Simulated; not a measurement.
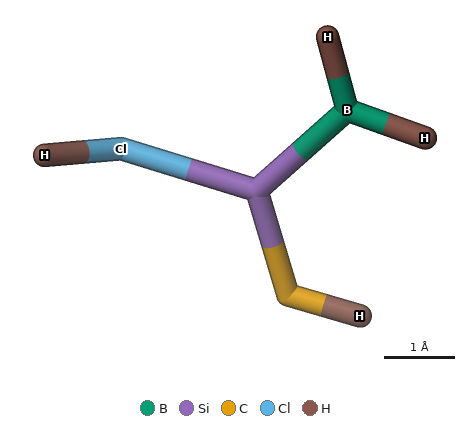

Fig. 1: The structure as given in the input (stick view, seen at a tilt). Bond lengths as drawn: B–H 1.19 Å, B–Si 1.96 Å, Cl–H 1.33 Å, Cl–Si 2.05 Å, C–H 1.09 Å and C–Si 1.71 Å.

# CH4BClSi: geometry relaxation

System: CH4BClSi.
Method: RKS PBE-D4/def2-SVP.

The input
```yaml
crystal:
  periodic: [false, false, false]
  atoms:
    - {symbol: B, position_ang: [-0.754647, 1.486483, -0.139257]}
    - {symbol: Si, position_ang: [-0.367200, -0.436629, -0.102683]}
    - {symbol: C, position_ang: [1.194939, -1.035635, 0.260631]}
    - {symbol: Cl, position_ang: [-1.865442, -1.767374, -0.511054]}
    - {symbol: H, position_ang: [0.158120, 2.215220, 0.107409]}
    - {symbol: H, position_ang: [-1.830717, 1.931805, -0.389291]}
    - {symbol: H, position_ang: [-2.816141, -2.406599, 0.164567]}
    - {symbol: H, position_ang: [1.978568, -0.315437, 0.475062]}
basis:
  gaussian: {orbitals: def2-SVP}
hamiltonian: {xc: pbe, dispersion: d4}
relax: {f_tol: 0.03, max_steps: 250}
```

Hardware: 2 threads of Arm Neoverse V2, 95 GiB of memory available, shared host.

Run as:
```bash
dft run in.yaml --threads 2 --pin off --events-out ev --progress --plain --max-ram 4352MiB
```

Log
```
Functional definition: PBE
  name "PBE"
  cite "Perdew, Burke & Ernzerhof, Phys. Rev. Lett. 77, 3865 (1996) doi:10.1103/PhysRevLett.77.3865"
  parent pbe
  parameter kappa = 0.804
  parameter beta = 0.06672455060314922
  exchange = pbe_x(kappa = kappa, mu = beta*pi^2/3)
  correlation = pbe_c(beta = beta)
935 factors; their error is unknown
mean field evaluation 1: about -22131.4429 eV, gradient 7.9e1 eV
mean field evaluation 2: about -21970.2590 eV, gradient 1.6e2 eV
mean field evaluation 4: about -22126.3060 eV, gradient 7.0e1 eV
mean field evaluation 8: about -22152.1988 eV, gradient 3.5e0 eV
mean field evaluation 16: about -22152.1970 eV, gradient 9.6e-3 eV
mean field evaluation 32: about -22151.7946 eV, gradient 3.2e0 eV
mean field -22152.19702499 eV, -814.0782253698 hartree, gradient 1.0e-5 eV, S^2 0.000000; 2 other end points of the search recorded, 0 dependent functions left out
the calculation of the forces begins
reference -22152.19705957 eV, -814.0782266406 hartree; 23, 23 occupied and 61, 61 virtual orbitals, 935 factors
relax step   1: F+E_penalty+E_count = -22152.38477019 eV  Δ(F+E_penalty+E_count) = +0.000e0 eV  max|allowed force component| = 3.489e0 eV/Å  Δτ_max = 0.0000 Å  (74 SCF iters, accepted)
these checks for a lower state are left out or cut short: starts, cluster_reference, orbital_swaps, neighbouring_geometries, increment
935 factors; their error is unknown
mean field -22153.03986324 eV, -814.1091991042 hartree, gradient 1.6e-5 eV, S^2 0.000000; 0 other end points of the search recorded, 0 dependent functions left out
[... from here on the field's lines of each further geometry are left out, up to the last ...]
relax step   2: F+E_penalty+E_count = -22153.22339973 eV  Δ(F+E_penalty+E_count) = -8.386e-1 eV  max|allowed force component| = 1.708e0 eV/Å  Δτ_max = 0.2000 Å  (42 SCF iters, accepted)
relax step   3: F+E_penalty+E_count = -22153.59765572 eV  Δ(F+E_penalty+E_count) = -3.743e-1 eV  max|allowed force component| = 1.310e0 eV/Å  Δτ_max = 0.1927 Å  (37 SCF iters, accepted)
relax step   4: F+E_penalty+E_count = -22153.86026525 eV  Δ(F+E_penalty+E_count) = -2.626e-1 eV  max|allowed force component| = 9.582e-1 eV/Å  Δτ_max = 0.1950 Å  (36 SCF iters, accepted)
relax step   5: F+E_penalty+E_count = -22154.03592573 eV  Δ(F+E_penalty+E_count) = -1.757e-1 eV  max|allowed force component| = 4.665e-1 eV/Å  Δτ_max = 0.1993 Å  (31 SCF iters, accepted)
relax step   6: F+E_penalty+E_count = -22154.13991115 eV  Δ(F+E_penalty+E_count) = -1.040e-1 eV  max|allowed force component| = 9.174e-1 eV/Å  Δτ_max = 0.1932 Å  (36 SCF iters, accepted)
relax step   7: F+E_penalty+E_count = -22154.15551906 eV  Δ(F+E_penalty+E_count) = -1.561e-2 eV  max|allowed force component| = 1.536e0 eV/Å  Δτ_max = 0.1929 Å  (37 SCF iters, accepted)
relax step   8: F+E_penalty+E_count = -22154.40028971 eV  Δ(F+E_penalty+E_count) = -2.448e-1 eV  max|allowed force component| = 6.055e-1 eV/Å  Δτ_max = 0.1999 Å  (31 SCF iters, accepted)
relax step   9: F+E_penalty+E_count = -22154.52534920 eV  Δ(F+E_penalty+E_count) = -1.251e-1 eV  max|allowed force component| = 4.866e-1 eV/Å  Δτ_max = 0.2000 Å  (31 SCF iters, accepted)
relax step  10: F+E_penalty+E_count = -22154.59630153 eV  Δ(F+E_penalty+E_count) = -7.095e-2 eV  max|allowed force component| = 1.061e0 eV/Å  Δτ_max = 0.1939 Å  (37 SCF iters, accepted)
relax step  11: F+E_penalty+E_count = -22154.72087570 eV  Δ(F+E_penalty+E_count) = -1.246e-1 eV  max|allowed force component| = 3.654e-1 eV/Å  Δτ_max = 0.1997 Å  (37 SCF iters, accepted)
relax step  12: F+E_penalty+E_count = -22154.75663759 eV  Δ(F+E_penalty+E_count) = -3.576e-2 eV  max|allowed force component| = 2.340e-1 eV/Å  Δτ_max = 0.2000 Å  (30 SCF iters, accepted)
relax step  13: F+E_penalty+E_count = -22154.77909020 eV  Δ(F+E_penalty+E_count) = -2.245e-2 eV  max|allowed force component| = 4.726e-1 eV/Å  Δτ_max = 0.1947 Å  (30 SCF iters, accepted)
relax step  14: F+E_penalty+E_count = -22154.79181801 eV  Δ(F+E_penalty+E_count) = -1.273e-2 eV  max|allowed force component| = 3.434e-1 eV/Å  Δτ_max = 0.1948 Å  (30 SCF iters, accepted)
relax step  15: F+E_penalty+E_count = -22154.81705290 eV  Δ(F+E_penalty+E_count) = -2.523e-2 eV  max|allowed force component| = 1.520e-1 eV/Å  Δτ_max = 0.1224 Å  (30 SCF iters, accepted)
relax step  16: F+E_penalty+E_count = -22154.82445430 eV  Δ(F+E_penalty+E_count) = -7.401e-3 eV  max|allowed force component| = 7.583e-2 eV/Å  Δτ_max = 0.0773 Å  (30 SCF iters, accepted)
relax step  17: F+E_penalty+E_count = -22154.82823665 eV  Δ(F+E_penalty+E_count) = -3.782e-3 eV  max|allowed force component| = 2.848e-1 eV/Å  Δτ_max = 0.1427 Å  (31 SCF iters, accepted)
relax step  18: F+E_penalty+E_count = -22154.83464950 eV  Δ(F+E_penalty+E_count) = -6.413e-3 eV  max|allowed force component| = 8.680e-2 eV/Å  Δτ_max = 0.0944 Å  (29 SCF iters, accepted)
relax step  19: F+E_penalty+E_count = -22154.83658127 eV  Δ(F+E_penalty+E_count) = -1.932e-3 eV  max|allowed force component| = 1.773e-1 eV/Å  Δτ_max = 0.0625 Å  (30 SCF iters, accepted)
relax step  20: F+E_penalty+E_count = -22154.83920571 eV  Δ(F+E_penalty+E_count) = -2.624e-3 eV  max|allowed force component| = 8.050e-2 eV/Å  Δτ_max = 0.0588 Å  (30 SCF iters, accepted)
relax step  21: F+E_penalty+E_count = -22154.83968740 eV  Δ(F+E_penalty+E_count) = -4.817e-4 eV  max|allowed force component| = 6.715e-2 eV/Å  Δτ_max = 0.0617 Å  (31 SCF iters, accepted)
relax step  22: F+E_penalty+E_count = -22154.84015829 eV  Δ(F+E_penalty+E_count) = -4.709e-4 eV  max|allowed force component| = 7.487e-2 eV/Å  Δτ_max = 0.0228 Å  (30 SCF iters, accepted)
the calculation of the forces begins
reference -22154.66763353 eV, -814.1690185591 hartree; 23, 23 occupied and 61, 61 virtual orbitals, 935 factors
relax step  23: F+E_penalty+E_count = -22154.84036773 eV  Δ(F+E_penalty+E_count) = -2.094e-4 eV  max|allowed force component| = 7.553e-3 eV/Å  Δτ_max = 0.0108 Å  (31 SCF iters, accepted)
```

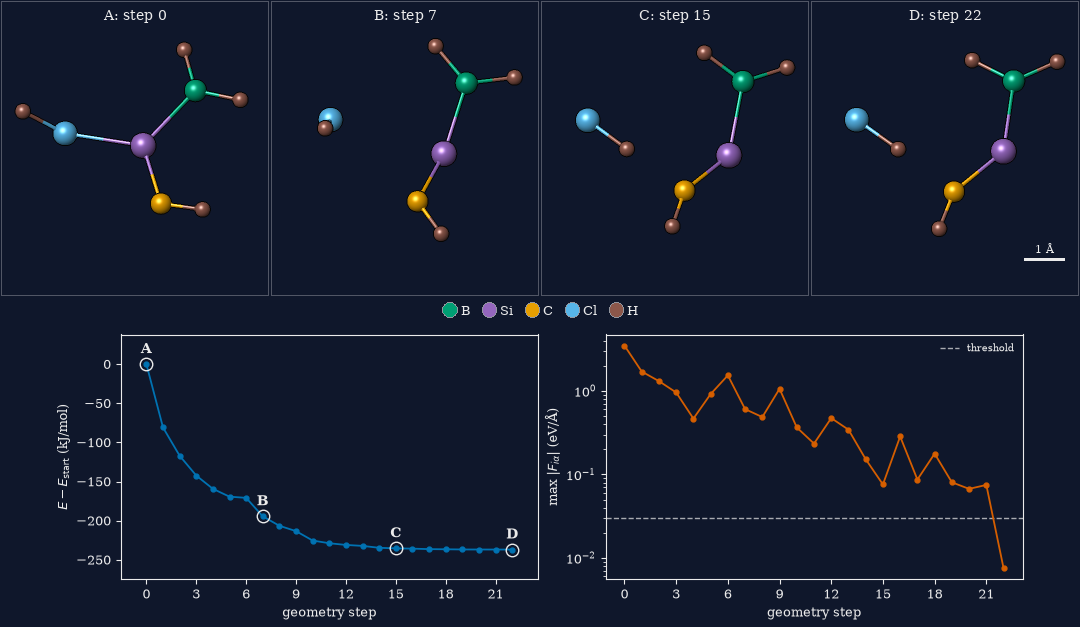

Fig. 2: Frames of the relaxation (ball-and-stick view, seen at a tilt) above the curves, on which the letters mark them (the first geometry is step 0 here and step 1 in the log).

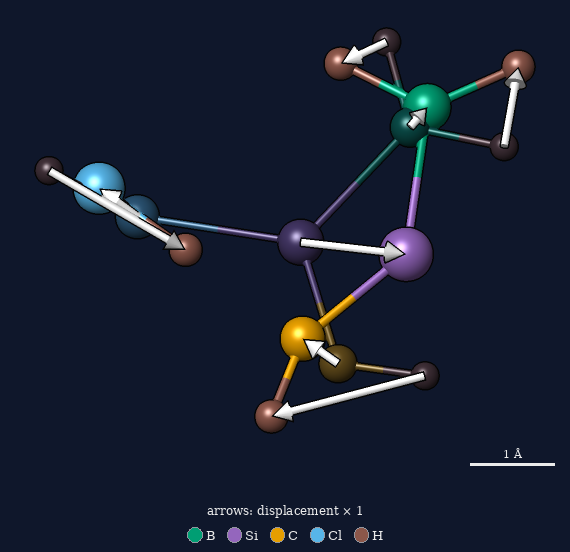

Fig. 3: Start (faint) and end (solid) with the displacements as white arrows, at true length (ball-and-stick view, seen at a tilt). The two geometries are laid on each other by the best rigid fit. The atom that moves furthest after the best rigid fit is H8 (1.92 Å). Largest moves by element: H 1.92 Å, Si 1.31 Å, Cl 0.59 Å, C 0.53 Å, B 0.33 Å. Among the contacts that change: Si2–Cl4 2.045 → 3.831 Å, Si2–C3 1.712 → 1.663 Å, Cl4–H7 1.330 → 1.345 Å, B1–H5 1.194 → 1.208 Å. Bonds break: Si2–Cl4 (2.05 → 3.83 Å). Among the angles that change: Si2–C3–H8 117.9° → 151.5°, B1–Si2–C3 121.8° → 139.0°, Si2–B1–H6 123.3° → 112.8°. The energy falls by 236.9 kJ/mol in 22 geometry steps. Largest force component: 3.5 eV/Å at the start, 0.0076 eV/Å at the end. (Atoms are counted from 1 in the order of the input.)

```
935 factors; their error is unknown
mean field -22154.66760064 eV, -814.1690173505 hartree, gradient 2.3e-5 eV, S^2 0.000000; 1 other end points of the search recorded, 0 dependent functions left out
the calculation of the forces begins
reference -22154.66763353 eV, -814.1690185591 hartree; 23, 23 occupied and 61, 61 virtual orbitals, 935 factors
Total energy: -22154.84040061 eV, -814.1753676324 hartree
Atom 0 at    -0.858655     1.790893    -0.258283 Å, force    -0.004112    -0.000122    -0.000901 eV/Å
Atom 1 at     0.544793     0.478851     0.148472 Å, force     0.001286    -0.003703     0.001896 eV/Å
Atom 2 at     0.703901    -1.163578     0.358573 Å, force     0.003528    -0.004085    -0.000667 eV/Å
Atom 3 at    -2.346844    -2.006887    -0.220775 Å, force    -0.001504    -0.001401    -0.000726 eV/Å
Atom 4 at    -0.634215     2.977021    -0.308883 Å, force     0.000858     0.000772    -0.000478 eV/Å
Atom 5 at    -1.941037     1.277709    -0.447431 Å, force     0.003474     0.000600     0.001078 eV/Å
Atom 6 at    -1.076851    -1.628912     0.010749 Å, force    -0.000261     0.000388     0.000783 eV/Å
Atom 7 at     1.306389    -2.053263     0.582962 Å, force    -0.003269     0.007553    -0.000984 eV/Å
Dipole moment:     0.513585     0.506573     0.059173 e Å
```

Trajectory as extended XYZ (Å, eV, eV/Å), 13 of the 23 frames kept, from step=1 to step=23
```
8
Properties=species:S:1:pos:R:3:forces:R:3 step=1 energy=-22152.38477
B    -0.7546    1.4865   -0.1393   -0.7658  -0.7319   0.1172
Si   -0.3672   -0.4366   -0.1027    3.3771   3.4892   1.1023
C     1.1949   -1.0356    0.2606   -0.8686  -1.1486   0.2460
Cl   -1.8654   -1.7674   -0.5111   -1.7882  -1.9593  -2.2569
H     0.1581    2.2152    0.1074    0.4866   0.1037   0.0613
H    -1.8307    1.9318   -0.3893   -0.5387   0.3070  -0.2388
H    -2.8161   -2.4066    0.1646   -0.6303  -0.3927   1.1311
H     1.9786   -0.3154    0.4751    0.7280   0.3326  -0.1622
8
Properties=species:S:1:pos:R:3:forces:R:3 step=3 energy=-22153.59766
B    -0.8886    1.5739   -0.1531   -0.3436  -0.3066  -0.1701
Si   -0.1882   -0.2459   -0.1556    1.2132   0.7110   0.4505
C     1.1498   -1.2385    0.3923    0.0262   0.3823  -0.1464
Cl   -1.8781   -1.7935   -0.7148   -1.3104  -0.9987   0.7253
H     0.0693    2.2925    0.0590   -0.0103   0.1015  -0.0658
H    -2.0117    2.0044   -0.3657    0.1605  -0.1138   0.1479
H    -2.6425   -2.3306    0.3140    0.8843   0.6504  -0.9424
H     2.0875   -0.5904    0.4893   -0.6199  -0.4261   0.0009
8
Properties=species:S:1:pos:R:3:forces:R:3 step=5 energy=-22154.03593
B    -0.9280    1.5551   -0.1747   -0.0281   0.2433  -0.0737
Si    0.0491   -0.1165   -0.1525   -0.1736   0.3993  -0.1150
C     1.0982   -1.3536    0.3920    0.4650   0.2166   0.2355
Cl   -1.9466   -1.7022   -0.8262   -0.4665  -0.2699   0.0864
H    -0.1077    2.4671   -0.1539   -0.1855  -0.0572   0.0488
H    -2.1306    1.7853   -0.1923    0.2752  -0.1859   0.0181
H    -2.4272   -2.0836    0.3336    0.1827   0.0842  -0.1994
H     2.0904   -0.8798    0.6394   -0.0691  -0.4304  -0.0008
8
Properties=species:S:1:pos:R:3:forces:R:3 step=7 energy=-22154.15552
B    -0.9034    1.6058   -0.2196   -0.4013   0.9116   0.0807
Si    0.2427    0.0362   -0.1517   -0.1301   0.0517  -0.1341
C     1.0141   -1.3593    0.4451    1.5360   0.6476   0.5270
Cl   -2.2127   -1.5803   -0.9001   -0.0410  -0.5943   1.2556
H    -0.2823    2.7088   -0.2985   -0.5025  -0.9089   0.0659
H    -2.1557    1.5757   -0.1204    0.9377  -0.0319  -0.1105
H    -2.1330   -2.0993    0.3473    0.0020   0.5121  -1.2934
H     2.1278   -1.2157    0.7633   -1.4008  -0.5880  -0.3911
8
Properties=species:S:1:pos:R:3:forces:R:3 step=8 energy=-22154.40029
B    -0.9132    1.6304   -0.2183   -0.2157   0.3960   0.0330
Si    0.2452    0.0807   -0.1744    0.1756  -0.2368   0.0190
C     0.9821   -1.3006    0.4750    0.5659   0.5760   0.0907
Cl   -2.2740   -1.5988   -0.8649   -0.0606  -0.1771   0.2694
H    -0.3354    2.7135   -0.2839   -0.1398  -0.2878  -0.0058
H    -2.1316    1.5564   -0.1555    0.2676  -0.0225  -0.0047
H    -1.9426   -2.0431    0.3235    0.0125   0.0794  -0.3104
H     2.0671   -1.3665    0.7638   -0.6055  -0.3274  -0.0913
8
Properties=species:S:1:pos:R:3:forces:R:3 step=10 energy=-22154.59630
B    -0.9129    1.7096   -0.2047    0.0953   0.0304  -0.0878
Si    0.3508    0.2212   -0.1871   -0.0143  -0.1164   0.0803
C     0.9441   -1.1609    0.5348    0.9946  -0.2583   0.1533
Cl   -2.4770   -1.7292   -0.7979    0.7680  -0.3276   0.9898
H    -0.4142    2.8018   -0.3702   -0.0472   0.0474   0.0012
H    -2.1039    1.5337   -0.1124   -0.0354  -0.0607   0.0706
H    -1.6038   -2.0222    0.1996   -0.6997   0.3491  -1.0206
H     1.9144   -1.6822    0.8033   -1.0613   0.3361  -0.1868
8
Properties=species:S:1:pos:R:3:forces:R:3 step=12 energy=-22154.75664
B    -0.9051    1.7038   -0.2184   -0.0401   0.0546   0.0495
Si    0.4195    0.2658   -0.1946    0.0727  -0.1078   0.0352
C     0.9140   -1.1327    0.5495    0.1123  -0.0391  -0.0031
Cl   -2.4687   -1.7826   -0.7241    0.2316  -0.0224   0.2237
H    -0.5258    2.8189   -0.5047   -0.0661  -0.0150  -0.0111
H    -2.0517    1.4210    0.0601    0.0692   0.0116  -0.0333
H    -1.3905   -1.7828    0.0469   -0.1456   0.0316  -0.2184
H     1.7057   -1.8395    0.8507   -0.2340   0.0866  -0.0425
8
Properties=species:S:1:pos:R:3:forces:R:3 step=14 energy=-22154.79182
B    -0.9080    1.7367   -0.2733    0.0728   0.3271   0.3203
Si    0.4439    0.3155   -0.1947    0.0943  -0.0570   0.0006
C     0.7372   -1.1666    0.4991    0.0036   0.0396  -0.1132
Cl   -2.3157   -1.8547   -0.4946    0.2746  -0.0223   0.0944
H    -0.5846    2.8974   -0.4635   -0.0377  -0.2475  -0.1054
H    -2.0326    1.4001    0.0216   -0.0229  -0.0718  -0.1367
H    -1.0431   -1.6750   -0.0484   -0.3434  -0.0267  -0.0674
H     1.4004   -1.9816    0.8192   -0.0413   0.0585   0.0074
8
Properties=species:S:1:pos:R:3:forces:R:3 step=16 energy=-22154.82445
B    -0.8785    1.7799   -0.2339    0.0108   0.0652  -0.0245
Si    0.4991    0.3824   -0.1400    0.0127   0.0274   0.0097
C     0.7077   -1.1597    0.4433   -0.0097   0.0758   0.0193
Cl   -2.3074   -1.9864   -0.4410    0.0124  -0.0050   0.0313
H    -0.5778    2.9374   -0.4310   -0.0174  -0.0646   0.0277
H    -2.0136    1.3800   -0.0886    0.0194  -0.0177  -0.0231
H    -1.0731   -1.6689   -0.0104   -0.0501  -0.0168  -0.0268
H     1.3411   -1.9928    0.7671    0.0218  -0.0643  -0.0136
8
Properties=species:S:1:pos:R:3:forces:R:3 step=17 energy=-22154.82824
B    -0.8650    1.7888   -0.2443    0.0143   0.0071   0.0408
Si    0.5589    0.4464   -0.0646   -0.0394  -0.0141   0.0396
C     0.6938   -1.1317    0.4420    0.1488  -0.2848  -0.0820
Cl   -2.3193   -2.0216   -0.3576    0.0184  -0.0089   0.0238
H    -0.5998    2.9587   -0.3724   -0.0145   0.0624  -0.0235
H    -1.9863    1.3293   -0.2191    0.0121  -0.0204  -0.0148
H    -1.0737   -1.6675   -0.0002   -0.0287   0.0410  -0.0196
H     1.2888   -2.0305    0.6816   -0.1109   0.2178   0.0358
8
Properties=species:S:1:pos:R:3:forces:R:3 step=19 energy=-22154.83658
B    -0.8668    1.7783   -0.2476   -0.1248   0.0288  -0.0322
Si    0.5606    0.4563    0.0291    0.0065  -0.1209   0.0351
C     0.7218   -1.1613    0.3936   -0.0324   0.1070  -0.0206
Cl   -2.3525   -1.9635   -0.2992    0.0116  -0.0125   0.0108
H    -0.6272    2.9638   -0.3457   -0.0322  -0.1080   0.0192
H    -1.9777    1.2772   -0.3179    0.1773   0.0778   0.0049
H    -1.0825   -1.6387   -0.0094   -0.0127   0.0128  -0.0048
H     1.3218   -2.0402    0.6625    0.0068   0.0150  -0.0124
8
Properties=species:S:1:pos:R:3:forces:R:3 step=21 energy=-22154.83969
B    -0.8627    1.7829   -0.2585    0.0358   0.0672   0.0177
Si    0.5556    0.4770    0.1193   -0.0364  -0.0089  -0.0033
C     0.7075   -1.1607    0.3677    0.0231  -0.0310  -0.0072
Cl   -2.3500   -2.0029   -0.2371    0.0161   0.0022   0.0058
H    -0.6282    2.9681   -0.3081   -0.0138  -0.0093  -0.0096
H    -1.9544    1.2850   -0.4261   -0.0023  -0.0302  -0.0038
H    -1.0820   -1.6300    0.0087   -0.0097   0.0010  -0.0044
H     1.3118   -2.0476    0.5994   -0.0129   0.0090   0.0047
8
Properties=species:S:1:pos:R:3:forces:R:3 step=23 energy=-22154.84037
B    -0.8587    1.7909   -0.2583   -0.0041  -0.0001  -0.0009
Si    0.5448    0.4789    0.1485    0.0013  -0.0037   0.0019
C     0.7039   -1.1636    0.3586    0.0035  -0.0041  -0.0007
Cl   -2.3468   -2.0069   -0.2208   -0.0015  -0.0014  -0.0007
H    -0.6342    2.9770   -0.3089    0.0009   0.0008  -0.0005
H    -1.9410    1.2777   -0.4474    0.0035   0.0006   0.0011
H    -1.0769   -1.6289    0.0107   -0.0003   0.0004   0.0008
H     1.3064   -2.0533    0.5830   -0.0033   0.0076  -0.0010
```

Key numbers

| quantity | value |
| --- | --- |
| outcome | converged |
| total energy | −22154.8404 eV |
| mean-field energy | −22154.6676 eV |
| dispersion energy | −0.1728 eV |
| SCF solution under orbital rotations | stable |
| largest force (length of the vector) at the end | 0.008 eV/Å |
| dipole moment | 3.48 D |
| wall time | 38 s (CPU time 67 s) |
| peak memory | 0.14 GiB |
